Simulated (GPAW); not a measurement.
# Which band structure is which?

BP, AlP and InP in one structure type (F4̄3m), each from a PBE calculation by GPAW. They differ in one element alone, B, Al and In, which stand in one column of the periodic table. Each panel has its zero at its own valence-band top.

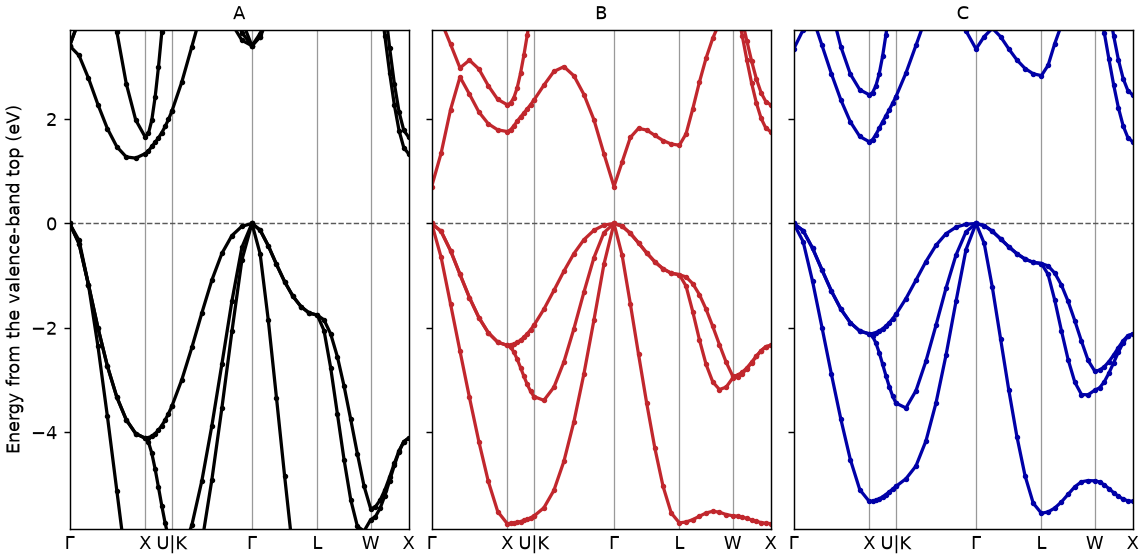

**Which panel shows which compound? In these runs the gaps are 1.25 eV for BP, 1.57 eV for AlP and 0.71 eV for InP.**

A is BP, B is InP and C is AlP.

| compound | a (Å) | gap on the path (eV) | kind | valence top | conduction bottom |
| --- | --- | --- | --- | --- | --- |
| BP | 4.54 | 1.25 | indirect | Γ | between X and Γ (about 12 % of the way from X) |
| AlP | 5.45 | 1.57 | indirect | Γ | X |
| InP | 5.86 | 0.71 | direct | Γ | Γ |

BP is indirect, AlP is indirect and InP is direct. Spin–orbit coupling is left out, which matters most for the heaviest of them.

Measured cost of this study's runs, whether or not they are used above (GPAW, PBE, 2 atoms), on shared hosts:

| run | formula | k-mesh | cutoff | hardware | wall time |
| --- | --- | --- | --- | --- | --- |
| SCF | BP | 8×8×8 | 600 eV | 4 MPI ranks of Intel Xeon Platinum 8259CL at 2.50GHz (Skylake/Cascade Lake) | 6.3 s |
| bands | BP | – | 600 eV | 4 MPI ranks of Intel Xeon Platinum 8259CL at 2.50GHz (Skylake/Cascade Lake) | 6.3 s |
| SCF | AlP | 8×8×8 | 450 eV | 4 MPI ranks of Arm Neoverse V1 | 4.4 s |
| bands | AlP | – | 450 eV | 4 MPI ranks of Arm Neoverse V1 | 4.7 s |
| SCF | InP | 8×8×8 | 450 eV | 8 MPI ranks of AMD EPYC 9R45 (Zen 5) | 3 s |
| bands | InP | – | 450 eV | 8 MPI ranks of AMD EPYC 9R45 (Zen 5) | 3.2 s |

Each time is that of one step. Some steps read the files of earlier runs, which need not all be listed here.
